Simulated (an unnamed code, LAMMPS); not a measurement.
# A frame of liquid 52SiO2-48Li2O (mol %) from 3000 K, run at 900 K (69 atoms): a short ab initio trajectory

Aim: follow a frame of liquid 52SiO2-48Li2O (mol %) from 3000 K, run at 900 K (69 atoms) for a short time with forces from DFT, then look at structure and electrons in the last frame.

Main program and level: unnamed code; Kohn-Sham DFT, PBE, PAW (set soft_2), plane waves.

## 1. The structure

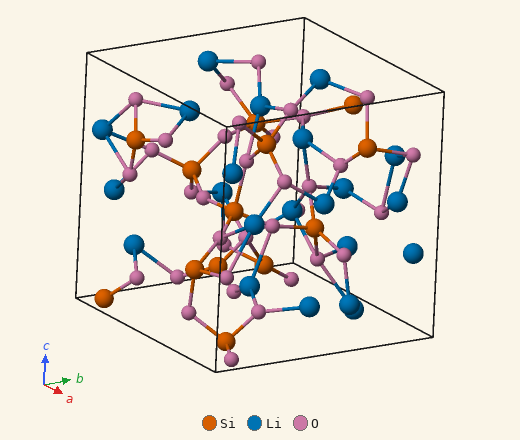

Start, viewed slightly off an axis; silicon orange, lithium blue, oxygen pink. Bonds to atoms that aren't drawn are left out. Some periodic images of atoms are drawn too.

The cell holds 69 atoms: 12 Si, 22 Li and 35 O. Its edges and angles: a = 9.078 Å, b = 9.078 Å, c = 9.078 Å, α = 90.0°, β = 90.0°, γ = 90.0°. 69 atoms (12 Si, 22 Li, 35 O) placed at random at 2.33 g/cm³, melted at 4000 K for 10 ps at fixed volume with the Morse and Coulomb pair potential with partial charges (Pedone, Malavasi, Menziani, Cormack and Segre, J. Phys. Chem. B 110, 11780 (2006)). Snapshot at the end of a hold of 10 ps at 3000 K and fixed volume.

What the set-up can't give: The starting topology of bonds comes from the classical model, and needn't be the one that DFT or experiment would give. The cell was made at 3000 K but the dynamics is set to 900 K: the trajectory isn't one at 3000 K. The Brillouin zone is sampled at Γ only, in a cell whose shortest periodic width is 9 Å.

## 2. The classical run that made the cell

A classical potential supplies the starting structure, since it reaches far longer times than DFT.

This step: classical MD, Morse and Coulomb pair potential with partial charges (Pedone, Malavasi, Menziani, Cormack and Segre, J. Phys. Chem. B 110, 11780 (2006)) (LAMMPS 22 Jul 2025 - Update 4).

Input file in.lmp:

```
# melt-quench of Si12Li22O35
units metal
atom_style charge
boundary p p p
region box block 0 9.0778 0 9.0778 0 9.0778
create_box 3 box
mass 1 28.0850   # Si
mass 2 6.9400   # Li
mass 3 15.9990   # O
create_atoms 1 random 12 207311 NULL overlap 1.5 maxtry 2000
create_atoms 2 random 22 207318 NULL overlap 1.5 maxtry 2000
create_atoms 3 random 35 207325 NULL overlap 1.5 maxtry 2000
pair_style hybrid/overlay pedone 5.5 coul/long 8.0
pair_coeff * * coul/long
pair_coeff 1 3 pedone 0.340554 2.006700 2.100000 1   # Si-O
pair_coeff 2 3 pedone 0.001114 3.429506 2.681360 1   # Li-O
pair_coeff 3 3 pedone 0.042395 1.379316 3.618701 22   # O-O
set type 1 charge 2.4
set type 2 charge 0.6
set type 3 charge -1.2
kspace_style pppm 1.0e-4
neigh_modify delay 0 every 1 check yes
thermo_style custom step time temp pe press density
thermo_modify norm yes
timestep 0.002
thermo 100
min_style cg
minimize 1e-4 1e-4 200 2000
reset_timestep 0
velocity all create 4000 207312 mom yes dist gaussian
fix lim all nve/limit 0.05
fix lan all langevin 4000 4000 0.2 207313 zero yes
thermo 500
run 1000 post no
# [... 10 lines left out ...]
compute msd all msd com yes
thermo 1250
fix md all nvt temp 3000 3000 0.2
run 5000 post no
print "== T3000: mean square displacement over the hold $(c_msd[4]:%.2f) A^2"
unfix md
uncompute msd
write_dump all custom T3000.dump id type xs ys zs modify sort id
```

Started as:

```
$ lmp -in in.lmp -log none -nocite
```

Numbers of over 12 decimals in the logs are rounded to 6 here.

The program printed:

```text
LAMMPS (22 Jul 2025 - Update 4)
Created orthogonal box = (0 0 0) to (9.0778 9.0778 9.0778)
Created 12 atoms
Created 22 atoms
Created 35 atoms
PPPM initialization ...
  G vector (1/distance) = 0.37260805
  grid = 9 9 9
  estimated relative force accuracy = 7.7414214e-05
   Step          Time           Temp          PotEng         Press         Density
         0   0              0              0.32034079     870690.52      2.3300109
        85   0.17           0             -11.153434     -4990.4266      2.3300109
Minimization stats:
  Stopping criterion = energy tolerance
  Energy initial, next-to-last, final =
     0.320340786849401  -11.1525495679256  -11.1534335761748
  Force two-norm initial, final = 237.62441 1.5225529
  Iterations, force evaluations = 85 117
   Step          Time           Temp          PotEng         Press         Density
         0   0              4000          -11.153434      45210.393      2.3300109
       500   1              1601.3169     -10.99689       22224.047      2.3300109
      1000   2              1409.7273     -11.027493      44989.58       2.3300109
   Step          Time           Temp          PotEng         Press         Density
      1000   2              1409.7273     -11.027493      44989.58       2.3300109
      1666   3.332          4516.5982     -10.614034      146744.26      2.3300109
      2499   4.998          3817.6689     -10.645524      122437.12      2.3300109
      3332   6.664          4334.1048     -10.578275      151096.71      2.3300109
      4165   8.33           3568.3749     -10.597198      119410.77      2.3300109
      4998   9.996          3603.2133     -10.66403       106169.57      2.3300109
      5831   11.662         3743.8218     -10.644731      121947.55      2.3300109
[... 1 line left out ...]
   Step          Time           Temp          PotEng         Press         Density
[... 5 lines left out ...]
   Step          Time           Temp          PotEng         Press         Density
[... 2 lines left out ...]
     12500   25             3282.9195     -10.777936      90187.131      2.3300109
     13750   27.5           3209.9782     -10.759213      77479.915      2.3300109
     15000   30             3028.2241     -10.716269      55877.878      2.3300109
     16000   32             2840.7827     -10.838665      78183.952      2.3300109
== T3000: mean square displacement over the hold 59.67 A^2
```

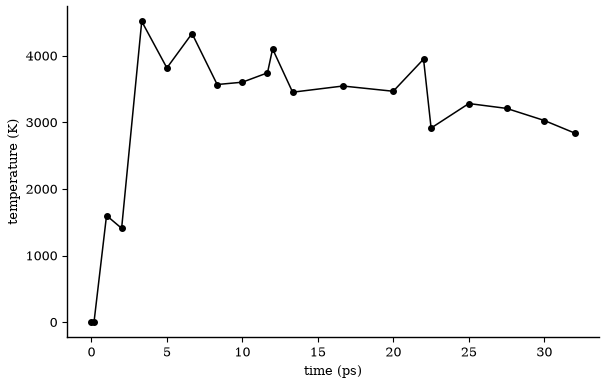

Temperature against time.

## 3. Dynamics started at 900 K

A Langevin thermostat couples each atom to a heat bath, at the price of damped dynamics. The time step is 1.0 fs.

Input file input.yaml:

```yaml
crystal:
  lattice:
    - [9.0778, 0.0, 0.0]
    - [0.0, 9.0778, 0.0]
    - [0.0, 0.0, 9.0778]
  atoms:
    - { symbol: Si, position: [0.87934, 0.73594, 0.77223] }
    - { symbol: Si, position: [0.72917, 0.06179, 0.32846] }
    - { symbol: Si, position: [0.21383, 0.7234, 0.09634] }
    - { symbol: Si, position: [0.14914, 0.03284, 0.03838] }
    - { symbol: Si, position: [0.82409, 0.15845, 0.04962] }
    - { symbol: Si, position: [0.18822, 0.67248, 0.67457] }
    - { symbol: Si, position: [0.60553, 0.69017, 0.36993] }
    - { symbol: Si, position: [0.36366, 0.00373, 0.75369] }
    - { symbol: Si, position: [0.55062, 0.34987, 0.46959] }
    - { symbol: Si, position: [0.71564, 0.37706, 0.78953] }
    - { symbol: Si, position: [0.29289, 0.45789, 0.15189] }
    - { symbol: Si, position: [0.21843, 0.36569, 0.53523] }
    - { symbol: Li, position: [0.97512, 0.43821, 0.19682] }
    - { symbol: Li, position: [0.46453, 0.5064, 0.85102] }
    - { symbol: Li, position: [0.06587, 0.21489, 0.20565] }
    - { symbol: Li, position: [0.61972, 0.392, 0.1798] }
    - { symbol: Li, position: [0.1006, 0.02105, 0.7135] }
    - { symbol: Li, position: [0.52147, 0.67231, 0.71116] }
    - { symbol: Li, position: [0.40303, 0.97943, 0.19257] }
    - { symbol: Li, position: [0.40048, 0.22277, 0.8523] }
    - { symbol: Li, position: [0.44277, 0.92276, 0.44896] }
    - { symbol: Li, position: [0.83615, 0.25692, 0.51588] }
    - { symbol: Li, position: [0.71835, 0.97248, 0.65881] }
    - { symbol: Li, position: [0.09812, 0.49754, 0.92409] }
    - { symbol: Li, position: [0.83908, 0.71302, 0.12514] }
    - { symbol: Li, position: [0.85151, 0.13561, 0.74558] }
    - { symbol: Li, position: [0.13759, 0.06377, 0.47403] }
    - { symbol: Li, position: [0.99296, 0.89569, 0.3544] }
    - { symbol: Li, position: [0.32435, 0.76894, 0.34478] }
    - { symbol: Li, position: [0.59171, 0.693, 0.97203] }
    - { symbol: Li, position: [0.59616, 0.89428, 0.00706] }
    - { symbol: Li, position: [0.88965, 0.87975, 0.53579] }
    - { symbol: Li, position: [0.8561, 0.56281, 0.56227] }
    - { symbol: Li, position: [0.06081, 0.61576, 0.36076] }
    - { symbol: O, position: [0.04362, 0.6466, 0.13757] }
    - { symbol: O, position: [0.91746, 0.92438, 0.72862] }
    - { symbol: O, position: [0.98074, 0.08386, 0.03448] }
    - { symbol: O, position: [0.77744, 0.79259, 0.93905] }
    - { symbol: O, position: [0.12961, 0.42719, 0.41022] }
    - { symbol: O, position: [0.3151, 0.01579, 0.59722] }
    - { symbol: O, position: [0.66912, 0.51225, 0.89488] }
    - { symbol: O, position: [0.83857, 0.38663, 0.67172] }
    - { symbol: O, position: [0.12134, 0.79815, 0.57856] }
    - { symbol: O, position: [0.44978, 0.43318, 0.10058] }
    - { symbol: O, position: [0.26561, 0.10303, 0.14755] }
    - { symbol: O, position: [0.79656, 0.70538, 0.31531] }
    - { symbol: O, position: [0.34152, 0.78829, 0.73008] }
    - { symbol: O, position: [0.14168, 0.22709, 0.61376] }
    - { symbol: O, position: [0.7052, 0.0593, 0.14521] }
    - { symbol: O, position: [0.84057, 0.2925, 0.15616] }
    - { symbol: O, position: [0.75129, 0.22244, 0.90894] }
    - { symbol: O, position: [0.91183, 0.08956, 0.34637] }
    - { symbol: O, position: [0.64496, 0.22899, 0.40697] }
    - { symbol: O, position: [0.00977, 0.64957, 0.78396] }
    - { symbol: O, position: [0.28967, 0.60435, 0.96323] }
    - { symbol: O, position: [0.51292, 0.04233, 0.79223] }
    - { symbol: O, position: [0.37738, 0.32023, 0.47686] }
    - { symbol: O, position: [0.5801, 0.37723, 0.67974] }
    - { symbol: O, position: [0.16479, 0.3573, 0.08416] }
    - { symbol: O, position: [0.27159, 0.59454, 0.2441] }
    - { symbol: O, position: [0.68484, 0.94392, 0.42068] }
    - { symbol: O, position: [0.23795, 0.07811, 0.8697] }
    - { symbol: O, position: [0.51334, 0.77061, 0.20444] }
    - { symbol: O, position: [0.50128, 0.72559, 0.50336] }
    - { symbol: O, position: [0.16286, 0.90127, 0.27938] }
    - { symbol: O, position: [0.60416, 0.49544, 0.40562] }
    - { symbol: O, position: [0.76107, 0.69436, 0.67202] }
    - { symbol: O, position: [0.22738, 0.50608, 0.65566] }
    - { symbol: O, position: [0.1889, 0.86917, 0.00909] }
kpoints:
  mp_grid: { grid: [1, 1, 1] }
hamiltonian:
  xc: pbe
scf:
  occupations: { method: fermi_dirac, width: 0.078 }
output:
  forces: true
md:
  timestep: 1.0
  n_steps: 200
  ensemble: nvt_langevin
  temperature: 900
  initial_velocities: maxwell_boltzmann
  seed: 3133
```

Started as:

```
$ dft run input.yaml --threads 4 --pin off --max-ram 8192MiB --backend cpu --events-out ev --progress --plain --runs-dir out
```

The program printed:

```text
Warning: md: disabling space-group detection — thermal motion breaks the input geometry's symmetry, so no spatial operation reduces the k-mesh or symmetrises the density; time reversal is kept, so that k and −k are solved as one point where they differ and the mesh holds both, and exact exchange and, on two spinor components, a DFT+U term hold to it where the run has them: [...]
Engine: dft, aarch64-unknown-linux-gnu
Pseudopotentials: kind: paw
Pseudopotential: Si, paw, valence charge 4, recommended cutoff 420 eV (normal), Si.paw
Pseudopotential: Li, paw, valence charge 3, recommended cutoff 420 eV (normal), Li.paw
Pseudopotential: O, paw, valence charge 6, recommended cutoff 420 eV (normal), O.paw
Functional definition: PBE
  parameter kappa = 0.804
  parameter beta = 0.066725
  exchange = pbe_x(kappa = kappa, mu = beta*pi^2/3)
  correlation = pbe_c(beta = beta)
Crystal: 69 atoms, lattice volume = 748.069 Å³
Basis set: ecut = 420 eV, 14771 PW (Γ), exchange–correlation on 128×128×128 points (8 copies of the dense FFT grid, shifted against one another)
Bands: 231, of which v1, the nominal top of the filled ones, is band 162 counted from 1 (161 counted from 0)
Symmetry: 1 space group operations
k-points: 1
Non-local potential: Si, projectors of the file, l = 0: 2, l = 1: 2, l = 2: 2
Non-local potential: Li, projectors of the file, l = 0: 3, l = 1: 2, l = 2: 1
Non-local potential: O, projectors of the file, l = 0: 2, l = 1: 2, l = 2: 1
PAW form: soft (Blöchl's): semilocal exchange-correlation on the pseudo side does not see the compensation charge
PAW one-centre angular grid: Si, 110 points (default); XC on 64 Gauss nodes
PAW one-centre angular grid: Li, 110 points (default); XC on 64 Gauss nodes
PAW one-centre angular grid: O, 110 points (default); XC on 64 Gauss nodes
Initial density: superposition of atomic densities (neutral atoms: chi_scale 0, normalization atom), corrected by the library's trained network
Initial wavefunctions: pseudopotential atomic-orbital guess
Functional: x = pbe(κ = 0.804, μ = 0.219515), c = pbe(β = 0.066725)
SCF iter   1: F=—  HF=-32037.772880 eV  |F-HF|=—  |Δ(HF+E_count)|=         —  Δρ=5.36e-3  dr2=3.26e-1  ethr=1.77e-3  ⟨swp⟩=6.0  Hψ=1021  notcnv=0  defer=27
preconditioner: auto → Resta (q_TF=auto, 2.373 Å⁻¹)  ε∞=3.3  [insulator: Δε(μ)=1.507 eV  Ē_g=14.918 eV  σ=0.078 eV  W_gap=1.00  n_scr=170 (ndim 8)  ℏωp=22.7 eV  f_vac=0.074  D(μ)=0.00/eV (n_scr^D=0)  ε∞_Penn≈3.3]
SCF iter   2: F=—  HF=-32037.708228 eV  |F-HF|=—  |Δ(HF+E_count)|=   6.47e-2  Δρ=3.29e-3  dr2=8.77e-2  ethr=1.01e-4  ⟨swp⟩=2.0  Hψ=383  notcnv=0  defer=50
SCF iter   3: F=—  HF=-32037.693878 eV  |F-HF|=—  |Δ(HF+E_count)|=   1.43e-2  Δρ=1.49e-3  dr2=3.48e-2  ethr=2.71e-5  ⟨swp⟩=2.0  Hψ=277  notcnv=0  defer=50
SCF iter   4: F=—  HF=-32037.687341 eV  |F-HF|=—  |Δ(HF+E_count)|=   6.54e-3  Δρ=9.11e-4  dr2=6.63e-3  ethr=1.07e-5  ⟨swp⟩=2.0  Hψ=278  notcnv=0  defer=50
SCF iter   5: F=—  HF=-32037.686383 eV  |F-HF|=—  |Δ(HF+E_count)|=   9.59e-4  Δρ=3.46e-4  dr2=8.95e-4  ethr=2.05e-6  ⟨swp⟩=2.0  Hψ=372  notcnv=0  defer=60
SCF iter   6: F=—  HF=-32037.686479 eV  |F-HF|=—  |Δ(HF+E_count)|=   9.64e-5  Δρ=1.61e-4  dr2=1.78e-4  ethr=2.76e-7  ⟨swp⟩=2.0  Hψ=284  notcnv=0  defer=60
SCF iter   7: F=—  HF=-32037.686480 eV  |F-HF|=—  |Δ(HF+E_count)|=   9.62e-7  Δρ=4.79e-5  dr2=1.76e-5  ethr=5.50e-8  ⟨swp⟩=2.0  Hψ=306  notcnv=0  defer=60
SCF iter   8: F=—  HF=-32037.687647 eV  |F-HF|=—  |Δ(HF+E_count)|=   1.17e-3  Δρ=2.56e-5  dr2=4.68e-6  ethr=5.43e-9  ⟨swp⟩=2.0  Hψ=334  notcnv=0  defer=60
SCF iter   9: F=—  HF=-32037.687649 eV  |F-HF|=—  |Δ(HF+E_count)|=   1.97e-6  Δρ=1.15e-5  dr2=9.64e-7  ethr=1.44e-9  ⟨swp⟩=2.0  Hψ=306  notcnv=0  defer=60
SCF iter  10: F=—  HF=-32037.687649 eV  |F-HF|=—  |Δ(HF+E_count)|=   3.06e-7  Δρ=3.39e-6  dr2=9.21e-8  ethr=2.97e-10  ⟨swp⟩=2.0  Hψ=287  notcnv=0  defer=60
SCF iter  11: F=-32037.687649 eV  HF=-32037.687649 eV  |F-HF|=2.34e-8  |Δ(HF+E_count)|=   1.19e-7  Δρ=2.76e-6  dr2=4.93e-8  ethr=2.13e-11  ⟨swp⟩=4.0  Hψ=649  notcnv=0
SCF 1 converged in 11 iterations: F = -32037.687649 eV  dr2 = 4.93e-8
[... from here on, the SCF cycles and remarks between the steps are left out, and one step in 2 is shown ...]
md step     0: t =     0.00 fs  T =   887.0 K  F+E_penalty+E_count = -32037.68764928 eV  E_kin = 7.910712 eV  (11 SCF iters)
md step     1: t =     1.00 fs  T =   922.2 K  F+E_penalty+E_count = -32038.33037843 eV  E_kin = 8.224834 eV  (9 SCF iters)
md step     3: t =     3.00 fs  T =  1195.5 K  F+E_penalty+E_count = -32040.94629279 eV  E_kin = 10.662366 eV  (9 SCF iters)
md step     5: t =     5.00 fs  T =  1484.8 K  F+E_penalty+E_count = -32043.94888044 eV  E_kin = 13.242772 eV  (7 SCF iters)
md step     7: t =     7.00 fs  T =  1719.3 K  F+E_penalty+E_count = -32046.21237588 eV  E_kin = 15.334750 eV  (7 SCF iters)
md step     9: t =     9.00 fs  T =  1851.3 K  F+E_penalty+E_count = -32047.44414324 eV  E_kin = 16.511942 eV  (7 SCF iters)
md step    11: t =    11.00 fs  T =  1832.7 K  F+E_penalty+E_count = -32047.82806183 eV  E_kin = 16.345918 eV  (7 SCF iters)
md step    13: t =    13.00 fs  T =  1755.7 K  F+E_penalty+E_count = -32047.70857208 eV  E_kin = 15.658965 eV  (7 SCF iters)
md step    15: t =    15.00 fs  T =  1669.4 K  F+E_penalty+E_count = -32047.31497229 eV  E_kin = 14.889436 eV  (7 SCF iters)
md step    17: t =    17.00 fs  T =  1638.7 K  F+E_penalty+E_count = -32046.95633596 eV  E_kin = 14.615240 eV  (7 SCF iters)
md step    19: t =    19.00 fs  T =  1649.7 K  F+E_penalty+E_count = -32046.96606592 eV  E_kin = 14.713898 eV  (7 SCF iters)
md step    21: t =    21.00 fs  T =  1652.0 K  F+E_penalty+E_count = -32047.22819481 eV  E_kin = 14.733697 eV  (7 SCF iters)
md step    23: t =    23.00 fs  T =  1644.8 K  F+E_penalty+E_count = -32047.75747552 eV  E_kin = 14.669994 eV  (7 SCF iters)
md step    25: t =    25.00 fs  T =  1632.2 K  F+E_penalty+E_count = -32048.46463380 eV  E_kin = 14.557656 eV  (6 SCF iters)
[...]
md step   193: t =   193.00 fs  T =  1321.7 K  F+E_penalty+E_count = -32058.80570418 eV  E_kin = 11.788254 eV  (7 SCF iters)
md step   195: t =   195.00 fs  T =  1353.8 K  F+E_penalty+E_count = -32058.92642266 eV  E_kin = 12.074450 eV  (6 SCF iters)
md step   197: t =   197.00 fs  T =  1283.9 K  F+E_penalty+E_count = -32058.84995651 eV  E_kin = 11.451363 eV  (7 SCF iters)
md step   199: t =   199.00 fs  T =  1203.0 K  F+E_penalty+E_count = -32058.65573929 eV  E_kin = 10.729524 eV  (7 SCF iters)
md step   200: t =   200.00 fs  T =  1198.2 K  F+E_penalty+E_count = -32058.53727131 eV  E_kin = 10.686538 eV  (8 SCF iters)
SCF converged after 8 iterations
Free energy (F): -32058.537271 eV
Harris-Foulkes:  -32058.537271 eV  (|F-HF|=1.05e-7)
Internal energy: -32058.537271 eV  (E = F + TS)
E sigma→0 (E₀):  -32058.537271 eV
Entropy (-TS):   -0.000000 eV (-0.000 meV/atom)
Fermi energy:    5.427820 eV
--- Per-component energies (eV) ---
  E_band       = -2643.582444
  E_kinetic    = 7242.926296
  E_local      = -19074.559569  (includes V_loc(G=0)·N_el)
  E_nonlocal   = 1237.429710
  E_hartree    = 6872.184747
  E_xc         = -3522.715830
  E_vxc        = -4216.352878  (∫ρ·V_xc dr)
  E_paw        = -12164.280061  (= ΣΔE_a)
  E_vpaw       = -1577.483465  (= ΣTr[D̂ρ^β])
  E_aug_tail   = 0.087516  (compensation charges beyond the density's cutoff)
  E_ewald      = -12649.610080
  E_smearing   = -0.000000  (= −TS)
  E_closure    = -0.000000  (closes the sum)
  Σ components = -32058.537271   (vs F -32058.537271, Δ=0.00e0)
--- Forces (eV/Å), atoms counted from 1 ---
  atom   1  Si    -1.82311467    -1.52013588    -0.13752073
  atom   2  Si    -0.09257460     0.22389935     2.49333819
  atom   3  Si    -0.69417511    -1.30186482    -0.22354440
  atom   4  Si     1.97898650     2.27432713     3.32536643
  atom   5  Si    -1.94807116    -1.62362224     0.48108490
  atom   6  Si     0.36439555     1.62640753     1.61983574
  atom   7  Si    -3.33005313     0.19576995     0.27453298
  atom   8  Si    -0.34285396     0.59940662    -2.33694820
  atom   9  Si    -1.08931780    -0.17571118    -0.51785913
  atom  10  Si     1.50082736    -1.29840026    -0.53169061
  atom  11  Si    -1.81440321     0.86583305     0.58194836
  atom  12  Si    -0.63201728     0.85724159    -2.43571624
  atom  13  Li     0.41575603     0.50990091     0.39649257
  atom  14  Li     0.36470525     0.62294795    -0.67693313
[...]
atom  68  O      0.54305697     0.95792325     0.11526118
  atom  69  O      1.18738942    -3.62144228     0.81813582
  max |Σ_I F_I| component: 9.60e-5 eV/Å
--- MD trajectory: 200 steps, t = 0.0 → 200.0 fs ---
  final state: T = 1198.2 K   F+E_penalty+E_count = -32058.53727131 eV   E_kin = 10.686538 eV
```

Run time: 8.1 min. Hardware: 4 threads of Arm Neoverse V2, shared host; peak memory 0.87 GiB.

In the SCF lines HF is the Harris–Foulkes energy and dr2 the Hartree energy of the density residual, in eV; the loop may stop once dr2 is under the threshold and the program's other checks hold. Hψ counts applications of the Hamiltonian.

The program notes that it switched symmetry off.

(Part 1 of 3 ends here.)

[Logs are printed without paths, hosts, clocks, repeated set-up lines and the standing remarks that a program may print on its own settings, such as how far it seeks lower states.]

[Hosts, paths, dates, database ids (printed as entryN), source tags and the programs' standing remarks are cut or masked in the printed files.]
